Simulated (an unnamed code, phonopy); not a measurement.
# C (Diamond): free energy at 300 K against volume, fitted and tested on a withheld row

System: C (Diamond), 2 C in the cell, space group Fd-3m. From the study “How C (Diamond, Fd-3m) expands on warming”.

Method: DFT r2SCAN, scalar-relativistic, plane waves, PAW (unnamed code).

Results; the value marked ? is withheld:

| volume (Å³/atom) | free energy at 300 K (meV/atom) |
| --- | --- |
| 5.6411 | 2.64 |
| 5.6959 | 1.65 |
| 5.7262 | 1.73 |
| 5.7512 | ? |
| 5.807 | 4.03 |

Fit the rows given and predict the free energy at 300 K at volume = 5.7512 Å³/atom.

**Law.** Energy against volume follows the Birch–Murnaghan form, which is a polynomial in the Eulerian strain: second order (which fixes B′ at 4), a parabola in t = (V/5.7262)^(−2/3) − 1. In symbols, E = c0 + c1 t + c2 t², with free energy at 300 K in meV/atom.

**Fit.** Least squares on 4 rows gives c0 = 1.7303, c1 = -84.7414 and c2 = 17486.6.

| volume (Å³/atom) | t | computed | fit | computed − fit |
| --- | --- | --- | --- | --- |
| 5.6411 | 0.010032 | 2.64 | 2.640 | 0.000 |
| 5.6959 | 0.0035433 | 1.65 | 1.650 | 0.000 |
| 5.7262 | 0 | 1.73 | 1.730 | 0.000 |
| 5.807 | -0.0092978 | 4.03 | 4.030 | 0.000 |

The slope vanishes at t = 0.002423, so the minimum lies at V = 5.7262 × (1 + t)^(−3/2) = 5.705 Å³/atom. There B = V d²E/dV² = (4/9)(1 + t)² (d²E/dt²) / V = 439 GPa.

**Prediction.** At volume = 5.7512 Å³/atom, t = -0.0029, so the law predicts 2.123 meV/atom. The computed value is 2.12 meV/atom, within one unit of its last digit of the prediction. The row lies between fitted rows, so this is an interpolation.

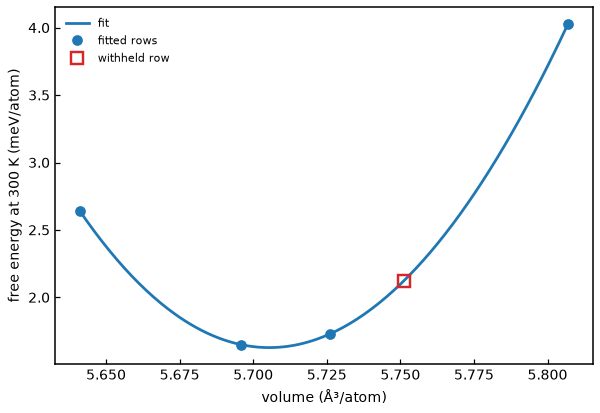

The rows, the fitted law and the withheld row.

Measured cost of this study's runs, whether or not they are used above (unnamed code, r2SCAN, C, 2 atoms), all on 4 threads of Arm Neoverse V2, shared host:

| run | k-mesh | cutoff | q-mesh | runs | wall time |
| --- | --- | --- | --- | --- | --- |
| SCF | 8×8×8 | 500 eV | – | 1 | 0.3 s |
| cell relaxation | 12×12×12 | 500 eV | – | 2 | 0.74 to 1.3 s each |
| DFPT phonons and thermal expansion | 12×12×12 | 580 eV | 4×4×4 | 1 | 8 min |

[Hosts, paths, dates, database ids (printed as entryN), source tags and the programs' standing remarks are cut or masked in the printed files.]

[A step with changed settings may run another functional than the one named; its input shows which.]
